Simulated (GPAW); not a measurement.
# RbCl (Fm-3m): dielectric function

Aim: the dielectric function of RbCl (Fm-3m), with and without local fields.

Calculated with GPAW 26.7.0; PBE and many-body steps on it, plane waves.

## (1) The starting structure

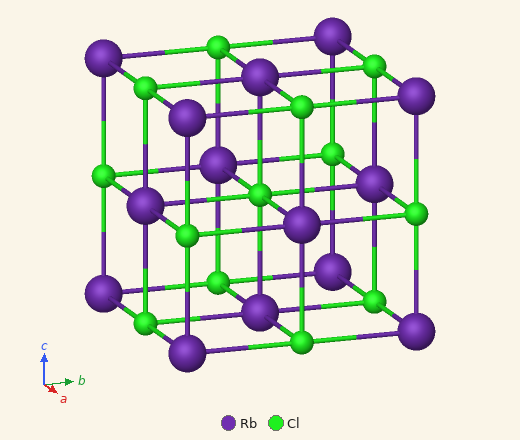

The starting structure, seen slightly off an axis (rubidium purple, chlorine green). This picture shows the conventional cell, with its axes. Some periodic images of atoms are drawn too.

Structure file:

```
Rb Cl
1.0
     0.00000    3.28950    3.28950
     3.28950    0.00000    3.28950
     3.28950    3.28950    0.00000
Rb Cl
1 1
Direct
  0.00000 0.00000 0.00000
  0.50000 0.50000 0.50000
```

The cell and positions come from the Crystallography Open Database and are kept as given unless a step says otherwise.

## (2) Empty states on the mesh, 8×8×8 mesh, 94 bands

This step: GPAW 26.7.0; DFT, PBE, plane waves, PAW.

The sums over transitions need many empty states on a uniform mesh; this step solves for them.

Contents of run.py:

```python
import json
import numpy as np
from gpaw.mpi import world
from gpaw import GPAW

calc = GPAW('gs.gpw').fixed_density(kpts={'size': (8, 8, 8), 'gamma': True},
    nbands=109,
    convergence={'bands': 94},
    txt='nscf.txt')
calc.write('full.gpw', mode='all')
res = {}
kpts = calc.get_ibz_k_points()
res['kpts'] = kpts
res['eigenvalues'] = [calc.get_eigenvalues(kpt=k) for k in range(len(kpts))]
res['n_electrons'] = calc.get_number_of_electrons()

if world.rank == 0:
    with open('result.json', 'w') as f:
        json.dump(res, f, default=lambda x: x.tolist())
```

On the command line:

```bash
$ mpirun -n 4 gpaw python run.py
```

Numbers of over 12 decimals in the logs are rounded to 6 here.

The log of the run:

```text
Diagonalizing LCAO Hamiltonian
Converting LCAO to pw mode
convergence criteria:
- Maximum integral of absolute [eigenst]ate change: 4e-08 eV^2 / valence electron
maximum number of iterations: 100

SCF iterations
|iter     |     time |      energy | eigst |  dens |
|iter:   1|  |             | +4.20 |       |
|iter:   2|  |             | +2.97 |       |
|iter:   3|  |             | +1.78 |       |
[...]
|iter:  13|  |             | -6.85 |       |
|iter:  14|  |             | -7.23 |       |
|iter:  15|  |             | -7.44c|       |
SCF steps: 15
  __  _  _
 | _ |_)|_||  |
 |__||  | ||/\| - 26.7.0

Input parameters:
  mode=PW(ecut=450.000000),
  convergence={'bands': 94},
  gpts=array([24, 24, 24]),
  kpts=MonkhorstPack(size=(8, 8, 8), gamma=True),
  maxiter=100,
  nbands=109,
  occupations=Occupations(name='fermi-dirac', width=0.001, fixmagmom=False),
  parallel={},
  xc=XC(name='PBE')
# Writing to full.gpw (mode='all')
  [... matrices ...]

timing:  # [seconds]
  Total: 0.060  # ━━━━━━━━━━━━━━━━━━━━━━━━━━━━━━━━━━━━━━━━━━━━━━━━━━━━━━━━━━━
```

The job ended after 45 s (4 MPI ranks of Arm Neoverse V1, shared host; peak memory 0.75 GiB).

This step gave:

- gap: 5.005 eV
- k of the valence top: 0, 0, 0
- k of the conduction bottom: 0, 0, 0
- least direct gap: 5.005 eV
- k points computed: 29
- lowest point of the top converged band, above the valence top: 61.6675 eV

On this mesh the gap is 5.005 eV.

## (3) RPA response

The response function is computed on a frequency grid, with local fields up to the given cutoff.

This step: linear response, RPA, on PBE, plane waves, PAW.

Contents of run.py:

```python
import json
import numpy as np
from gpaw.mpi import world
from gpaw.response.df import DielectricFunction

df = DielectricFunction('full.gpw',
    ecut=50,
    nbands=94,
    eta=0.2,
    frequencies={'type': 'nonlinear', 'domega0': 0.05, 'omega2': 10.0},
    intraband=False,
    txt='df.txt')
res = {'optical': {}, 'eels': []}
for d in 'x':
    y0, y = df.get_dielectric_function(direction=d, xc='RPA', filename=None)
    res['optical'][d] = [y0.real, y0.imag, y.real, y.imag]
res['w'] = df.get_frequencies()
for q_c in [[0.125, 0, 0], [0.25, 0, 0], [0.5, 0, 0], [0.75, 0, 0], [1.25, 0, 0]]:
    res['eels'].append(df.get_eels_spectrum(q_c=q_c, xc='RPA', filename=None))

if world.rank == 0:
    with open('result.json', 'w') as f:
        json.dump(res, f, default=lambda x: x.tolist())
```

On the command line:

```bash
$ mpirun -n 4 gpaw python run.py
```

The log of the run:

```text
Using integrator: PointIntegrator
NonLinearFrequencyDescriptor(from 0.000 to 89.204 eV, 381 points)
Nonperiodic BCs:  [False False False]
Using integrator: PointIntegrator
NonLinearFrequencyDescriptor(from 0.000 to 89.204 eV, 381 points)
Nonperiodic BCs:  [False False False]

Calculating chi0 body with:
    Ground state adapter containing:
    Number of spins: 1
    Number of kpoints: 512
    Number of irreducible kpoints: 29
    Number of completely occupied states: 8
    Number of partially occupied states: 8
    Occupied states memory: 1.6875 M / cpu

    Linear response parametrization:
    q_c: [0.0, 0.0, 0.0]
    Number of frequency points: 381
    Planewave cutoff: 50.0
    Number of bands: 94
    Number of planewaves: 59
    Broadening (eta): 0.2
    comm.size: 4
    kncomm.size: 4
    blockcomm.size: 1

    Memory estimate of potentially large arrays:
        chi0_wGG: 20.237137 M / cpu
Integrating chi0 body.

Symmetries of q_c:
    Direct symmetries (Uq -> q): 48
    Indirect symmetries (TUq -> q): 0
In total 48 allowed symmetries.

  [... matrices ...]
29 groups of equivalent kpoints. 94.3359375% reduction.

Integral kind: spectral function

Calculating chi0 optical extensions with:
    Ground state adapter containing:
    Number of spins: 1
    Number of kpoints: 512
    Number of irreducible kpoints: 29
    Number of completely occupied states: 8
    Number of partially occupied states: 8
    Occupied states memory: 1.6875 M / cpu

    Linear response parametrization:
    Number of frequency points: 381
    Planewave cutoff: 50.0
    Number of bands: 94
    Number of planewaves: 59
    Broadening (eta): 0.2
Integrating chi0 head and wings.

Symmetries of q_c:
    Direct symmetries (Uq -> q): 48
    Indirect symmetries (TUq -> q): 0
In total 48 allowed symmetries.

  [... matrices ...]
29 groups of equivalent kpoints. 94.3359375% reduction.

Integral kind: spectral function wings

Calculating chi0 body with:
    Ground state adapter containing:
    Number of spins: 1
    Number of kpoints: 512
    Number of irreducible kpoints: 29
    Number of completely occupied states: 8
    Number of partially occupied states: 8
    Occupied states memory: 1.6875 M / cpu

    Linear response parametrization:
    q_c: [0.125, 0.0, 0.0]
    Number of frequency points: 381
    Planewave cutoff: 50.0
    Number of bands: 94
    Number of planewaves: 59
    Broadening (eta): 0.2
    comm.size: 4
    kncomm.size: 4
    blockcomm.size: 1

    Memory estimate of potentially large arrays:
        chi0_wGG: 20.237137 M / cpu
Integrating chi0 body.

Symmetries of q_c:
    Direct symmetries (Uq -> q): 6
    Indirect symmetries (TUq -> q): 0
In total 6 allowed symmetries.

  [... matrices ...]
120 groups of equivalent kpoints. 76.5625% reduction.

Integral kind: spectral function

[... 4 further calls ...]
```

Run time: 36 s. Hardware: 4 MPI ranks; peak memory 1.1 GiB.

This step gave:

```
ε at zero frequency           : 2.185
the same without local fields : 2.585
```

The static value is 2.18.

The ε₂ has structure finer than the step of the table below, so its rows give means over 2 eV, whole bins alone (the curve runs from 0 to 39.8 eV). Peaks (eV: height): xx, no local fields 8.0: 2.75, 10.0: 3.50, 15.4: 2.90, 17.8: 2.42; xx, local fields 8.0: 2.03, 10.2: 2.20, 17.0: 1.48, 20.4: 1.14.

RPA, broadening 0.2 eV. The ε₂ by photon energy; means over each step:

```tsv
photon energy (eV)	xx, no local fields	xx, local fields
2	0.0161	0.0116
4	0.0707	0.0546
6	0.882	0.657
8	2.13	1.51
10	2.65	1.72
12	1.09	1.04
14	1.24	0.615
16	2.04	1.06
18	1.89	1.14
20	1.20	0.932
22	0.551	0.815
24	0.312	0.671
26	0.182	0.400
28	0.204	0.362
30	0.116	0.331
32	0.0810	0.250
34	0.0533	0.221
36	0.0364	0.127
38	0.0389	0.0954
```

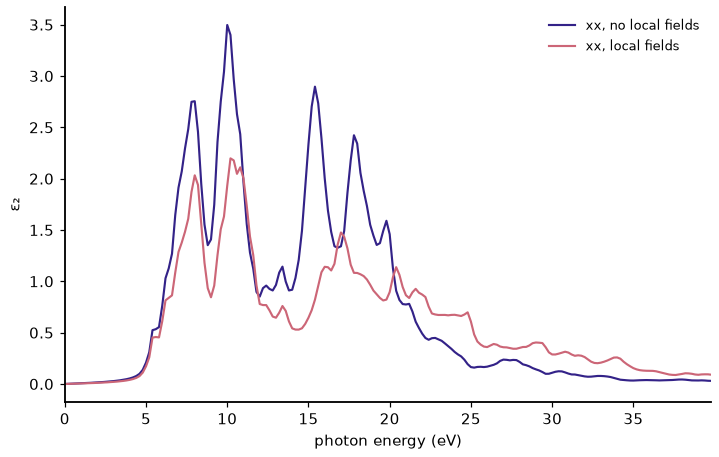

ε₂, plotted against photon energy.

The loss function, xx has structure finer than the step of the table below, so its rows give means over 2 eV, whole bins alone (the curve runs from 0 to 39.8 eV). Peaks (eV: height): 8.4: 0.351, 11.8: 0.809, 25.2: 1.24, 29.6: 0.780.

Optical limit, local fields. Table of loss function, xx by energy loss; means over each step:

```tsv
energy loss (eV)	loss function, xx
2	0.00228
4	0.00833
6	0.0716
8	0.228
10	0.256
12	0.585
14	0.328
16	0.303
18	0.556
20	0.592
22	0.774
24	0.859
26	0.885
28	0.624
30	0.644
32	0.522
34	0.453
36	0.265
38	0.171
```

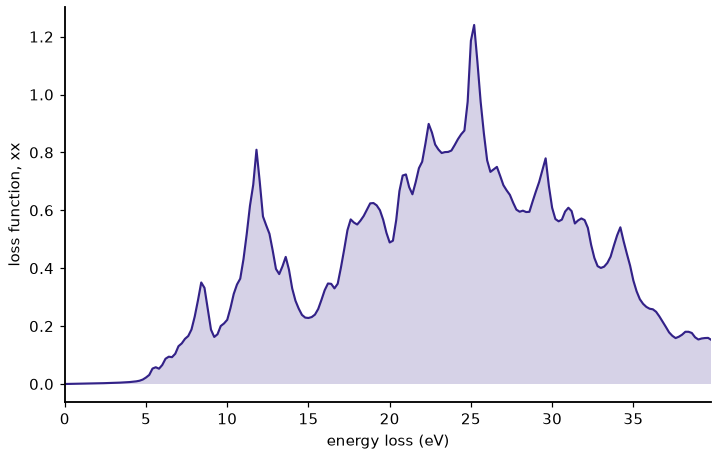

Loss function, xx, plotted against energy loss.

The -Im 1/eps(q) has structure finer than the step of the table below, so its rows give means over 2.5 eV, whole bins alone (the curve runs from 0 to 39.8 eV). Peaks (eV: height): q = 0.207 1/A 8.60: 0.336, 11.80: 0.772, 25.20: 1.23, 29.60: 0.770; q = 0.414 1/A 11.80: 0.671, 18.80: 0.634, 25.20: 1.15, 29.60: 0.762; q = 0.827 1/A 11.60: 0.455, 18.60: 0.619, 25.20: 0.908, 29.60: 0.709; q = 1.241 1/A 13.60: 0.257, 18.00: 0.471, 25.20: 0.667, 31.80: 0.577; q = 2.068 1/A 27.20: 0.387, 32.00: 0.387.

RPA, local fields; q along the first reciprocal vector. Table of -Im 1/eps(q) by energy loss; means over each step:

```tsv
energy loss (eV)	q = 0.207 1/A	q = 0.414 1/A	q = 0.827 1/A	q = 1.241 1/A	q = 2.068 1/A
2.5	0.00302	0.00275	0.00206	0.00137	5.3e-4
5.0	0.0297	0.0231	0.00991	0.00519	0.00191
7.5	0.184	0.170	0.126	0.0704	0.0236
10.0	0.272	0.251	0.193	0.123	0.0470
12.5	0.534	0.501	0.371	0.226	0.0561
15.0	0.286	0.298	0.298	0.229	0.0847
17.5	0.498	0.512	0.526	0.411	0.117
20.0	0.609	0.598	0.546	0.442	0.186
22.5	0.792	0.779	0.715	0.600	0.241
25.0	0.932	0.891	0.772	0.630	0.265
27.5	0.647	0.641	0.618	0.593	0.360
30.0	0.633	0.628	0.589	0.538	0.325
32.5	0.479	0.484	0.484	0.493	0.354
35.0	0.364	0.364	0.363	0.395	0.349
37.5	0.184	0.190	0.218	0.263	0.294
```

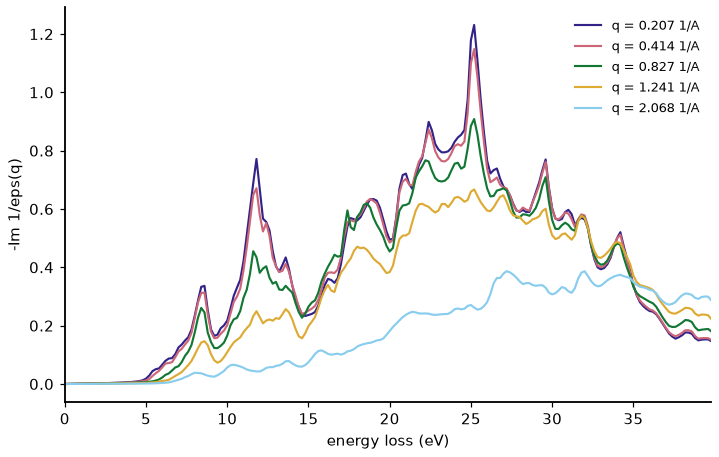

-Im 1/eps(q), plotted against energy loss.

## (4) ALDA response

This step: linear response, ALDA, on PBE, plane waves, PAW.

Changes to run.py since step 3:

```diff
@@ -14,7 +14,7 @@
 for d in 'x':
-    y0, y = df.get_dielectric_function(direction=d, xc='RPA', filename=None)
+    y0, y = df.get_dielectric_function(direction=d, xc='ALDA', filename=None)
     res['optical'][d] = [y0.real, y0.imag, y.real, y.imag]
 res['w'] = df.get_frequencies()
-for q_c in [[0.125, 0, 0], [0.25, 0, 0], [0.5, 0, 0], [0.75, 0, 0], [1.25, 0, 0]]:
-    res['eels'].append(df.get_eels_spectrum(q_c=q_c, xc='RPA', filename=None))
+for q_c in [[0.5, 0, 0]]:
+    res['eels'].append(df.get_eels_spectrum(q_c=q_c, xc='ALDA', filename=None))
```

On the command line:

```bash
$ mpirun -n 4 gpaw python run.py
```

The log of the run:

```text
Using integrator: PointIntegrator
NonLinearFrequencyDescriptor(from 0.000 to 89.204 eV, 381 points)
Nonperiodic BCs:  [False False False]
Using integrator: PointIntegrator
NonLinearFrequencyDescriptor(from 0.000 to 89.204 eV, 381 points)
Nonperiodic BCs:  [False False False]

Calculating chi0 body with:
    Ground state adapter containing:
    Number of spins: 1
    Number of kpoints: 512
    Number of irreducible kpoints: 29
    Number of completely occupied states: 8
    Number of partially occupied states: 8
    Occupied states memory: 1.6875 M / cpu

    Linear response parametrization:
    q_c: [0.0, 0.0, 0.0]
    Number of frequency points: 381
    Planewave cutoff: 50.0
    Number of bands: 94
    Number of planewaves: 59
    Broadening (eta): 0.2
    comm.size: 4
    kncomm.size: 4
    blockcomm.size: 1

    Memory estimate of potentially large arrays:
        chi0_wGG: 20.237137 M / cpu
Integrating chi0 body.

Symmetries of q_c:
    Direct symmetries (Uq -> q): 48
    Indirect symmetries (TUq -> q): 0
In total 48 allowed symmetries.

  [... matrices ...]
29 groups of equivalent kpoints. 94.3359375% reduction.

Integral kind: spectral function

Calculating chi0 optical extensions with:
    Ground state adapter containing:
    Number of spins: 1
    Number of kpoints: 512
    Number of irreducible kpoints: 29
    Number of completely occupied states: 8
    Number of partially occupied states: 8
    Occupied states memory: 1.6875 M / cpu

    Linear response parametrization:
    Number of frequency points: 381
    Planewave cutoff: 50.0
    Number of bands: 94
    Number of planewaves: 59
    Broadening (eta): 0.2
Integrating chi0 head and wings.

Symmetries of q_c:
    Direct symmetries (Uq -> q): 48
    Indirect symmetries (TUq -> q): 0
[...]
(0,0)   1.00000000  0.99999744  yes
      (1,-1)  0.00000000  0.00000000  yes
      (1,0)   0.00000000  0.00000000  yes
[...]
In total: 1.000000 of the surface norm square is covered on average
      In total: 1.000000 of the surface norm square could be covered on average

    RSHE of atom 1
      (l,m)   max weight  avg weight  included
[...]
In total: 1.000000 of the surface norm square is covered on average
      In total: 1.000000 of the surface norm square could be covered on average

  [... matrices ...]

Calculating chi0 body with:
    Ground state adapter containing:
    Number of spins: 1
    Number of kpoints: 512
    Number of irreducible kpoints: 29
    Number of completely occupied states: 8
    Number of partially occupied states: 8
    Occupied states memory: 1.6875 M / cpu

    Linear response parametrization:
    q_c: [0.5, 0.0, 0.0]
    Number of frequency points: 381
    Planewave cutoff: 50.0
    Number of bands: 94
    Number of planewaves: 52
    Broadening (eta): 0.2
    comm.size: 4
    kncomm.size: 4
    blockcomm.size: 1

    Memory estimate of potentially large arrays:
        chi0_wGG: 15.719970703125 M / cpu
Integrating chi0 body.

Symmetries of q_c:
    Direct symmetries (Uq -> q): 12
    Indirect symmetries (TUq -> q): 0
In total 12 allowed symmetries.

  [... matrices ...]
65 groups of equivalent kpoints. 87.3046875% reduction.

Integral kind: spectral function

Calculating ALDA kernel
Calculating f(G)
    Calculating PAW corrections

    RSHE of atom 0
      (l,m)   max weight  avg weight  included
[...]
[... further lines of this kind ...]
      In total: 1.000000 of the surface norm square is covered on average
      In total: 1.000000 of the surface norm square could be covered on average

    RSHE of atom 1
      (l,m)   max weight  avg weight  included
[...]
(4,-2)  0.00000000  0.00000000  yes
      (4,-1)  0.00000000  0.00000000  yes
      In total: 1.000000 of the surface norm square is covered on average
      In total: 1.000000 of the surface norm square could be covered on average
```

Elapsed: 12 s, on 4 MPI ranks; peak memory 1.2 GiB.

Numbers from this step:

| Quantity | Value |
| --- | --- |
| ε at zero frequency | 2.311 |
| the same without local fields | 2.585 |

The static value is 2.31.

The ε₂ has structure finer than the step of the table below, so its rows give means over 2 eV, whole bins alone (the curve runs from 0 to 39.8 eV). Peaks (eV: height): xx, no local fields 8.0: 2.75, 10.0: 3.50, 15.4: 2.90, 17.8: 2.42; xx, local fields 7.8: 2.20, 10.2: 2.42, 16.8: 1.65, 20.4: 1.35.

ALDA, broadening 0.2 eV. Table of ε₂ by photon energy; means over each step:

```tsv
photon energy (eV)	xx, no local fields	xx, local fields
2	0.0161	0.0139
4	0.0707	0.0689
6	0.882	0.903
8	2.13	1.64
10	2.65	1.89
12	1.09	0.945
14	1.24	0.707
16	2.04	1.43
18	1.89	1.11
20	1.20	1.10
22	0.551	0.874
24	0.312	0.658
26	0.182	0.351
28	0.204	0.351
30	0.116	0.280
32	0.0810	0.197
34	0.0533	0.164
36	0.0364	0.0902
38	0.0389	0.0779
```

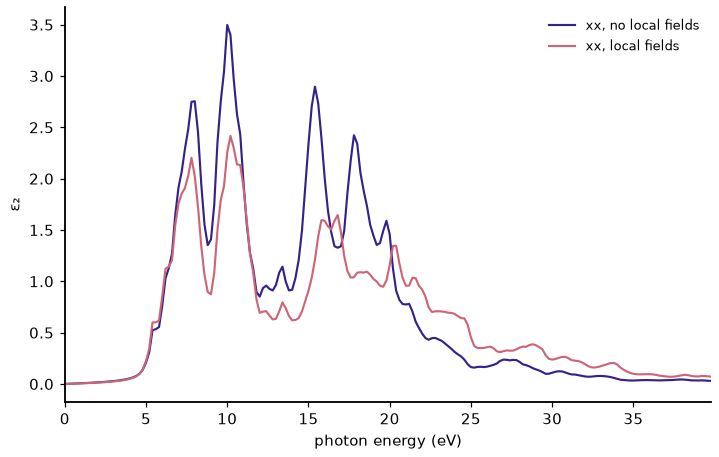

ε₂ against photon energy.

## (5) RPA response, local-field cutoff (8×8×8 mesh, 94 bands, screening to 15 eV, broadening 0.2 eV)

This step: linear response, RPA, on PBE, plane waves, PAW.

Changes to run.py since step 4:

```diff
@@ -6,3 +6,3 @@
 df = DielectricFunction('full.gpw',
-    ecut=50,
+    ecut=15,
     nbands=94,
@@ -14,3 +14,3 @@
 for d in 'x':
-    y0, y = df.get_dielectric_function(direction=d, xc='ALDA', filename=None)
+    y0, y = df.get_dielectric_function(direction=d, xc='RPA', filename=None)
     res['optical'][d] = [y0.real, y0.imag, y.real, y.imag]
@@ -18,3 +18,3 @@
 for q_c in [[0.5, 0, 0]]:
-    res['eels'].append(df.get_eels_spectrum(q_c=q_c, xc='ALDA', filename=None))
+    res['eels'].append(df.get_eels_spectrum(q_c=q_c, xc='RPA', filename=None))
```

On the command line:

```bash
$ mpirun -n 4 gpaw python run.py
```

The log of the run:

```text
Using integrator: PointIntegrator
NonLinearFrequencyDescriptor(from 0.000 to 89.204 eV, 381 points)
Nonperiodic BCs:  [False False False]
Using integrator: PointIntegrator
NonLinearFrequencyDescriptor(from 0.000 to 89.204 eV, 381 points)
Nonperiodic BCs:  [False False False]

Calculating chi0 body with:
    Ground state adapter containing:
    Number of spins: 1
    Number of kpoints: 512
    Number of irreducible kpoints: 29
    Number of completely occupied states: 8
    Number of partially occupied states: 8
    Occupied states memory: 1.6875 M / cpu

    Linear response parametrization:
    q_c: [0.0, 0.0, 0.0]
    Number of frequency points: 381
    Planewave cutoff: 15.0
    Number of bands: 94
    Number of planewaves: 15
    Broadening (eta): 0.2
    comm.size: 4
    kncomm.size: 4
    blockcomm.size: 1

    Memory estimate of potentially large arrays:
        chi0_wGG: 1.308060 M / cpu
Integrating chi0 body.

Symmetries of q_c:
    Direct symmetries (Uq -> q): 48
    Indirect symmetries (TUq -> q): 0
In total 48 allowed symmetries.

  [... matrices ...]
29 groups of equivalent kpoints. 94.3359375% reduction.

Integral kind: spectral function

Calculating chi0 optical extensions with:
    Ground state adapter containing:
    Number of spins: 1
    Number of kpoints: 512
    Number of irreducible kpoints: 29
    Number of completely occupied states: 8
    Number of partially occupied states: 8
    Occupied states memory: 1.6875 M / cpu

    Linear response parametrization:
    Number of frequency points: 381
    Planewave cutoff: 15.0
    Number of bands: 94
    Number of planewaves: 15
    Broadening (eta): 0.2
Integrating chi0 head and wings.

Symmetries of q_c:
    Direct symmetries (Uq -> q): 48
    Indirect symmetries (TUq -> q): 0
In total 48 allowed symmetries.

  [... matrices ...]
29 groups of equivalent kpoints. 94.3359375% reduction.

Integral kind: spectral function wings

Calculating chi0 body with:
    Ground state adapter containing:
    Number of spins: 1
    Number of kpoints: 512
    Number of irreducible kpoints: 29
    Number of completely occupied states: 8
    Number of partially occupied states: 8
    Occupied states memory: 1.6875 M / cpu

    Linear response parametrization:
    q_c: [0.5, 0.0, 0.0]
    Number of frequency points: 381
    Planewave cutoff: 15.0
    Number of bands: 94
    Number of planewaves: 8
    Broadening (eta): 0.2
    comm.size: 4
    kncomm.size: 4
    blockcomm.size: 1

    Memory estimate of potentially large arrays:
        chi0_wGG: 0.3720703125 M / cpu
Integrating chi0 body.

Symmetries of q_c:
    Direct symmetries (Uq -> q): 12
    Indirect symmetries (TUq -> q): 0
In total 12 allowed symmetries.

  [... matrices ...]
65 groups of equivalent kpoints. 87.3046875% reduction.

Integral kind: spectral function
```

It took 10 s on 4 MPI ranks; peak memory 0.98 GiB; 41 s of CPU time.

This step gave:

* ε at zero frequency: 2.240
* the same without local fields: 2.585

The static value is 2.24.

(Part 1 of 2 ends here.)

[Paths, hosts, dates, memory and timing lines, banners, echoed tables and standing remarks are left out of the program output.]

[Logs are printed without paths, hosts, clocks, repeated set-up lines and the standing remarks that a program may print on its own settings, such as how far it seeks lower states.]

[Runs of the session that timed out or met a known fault of the program may be left out.]

[Hosts, paths, dates, database ids (printed as entryN), source tags and the programs' standing remarks are cut or masked in the printed files.]
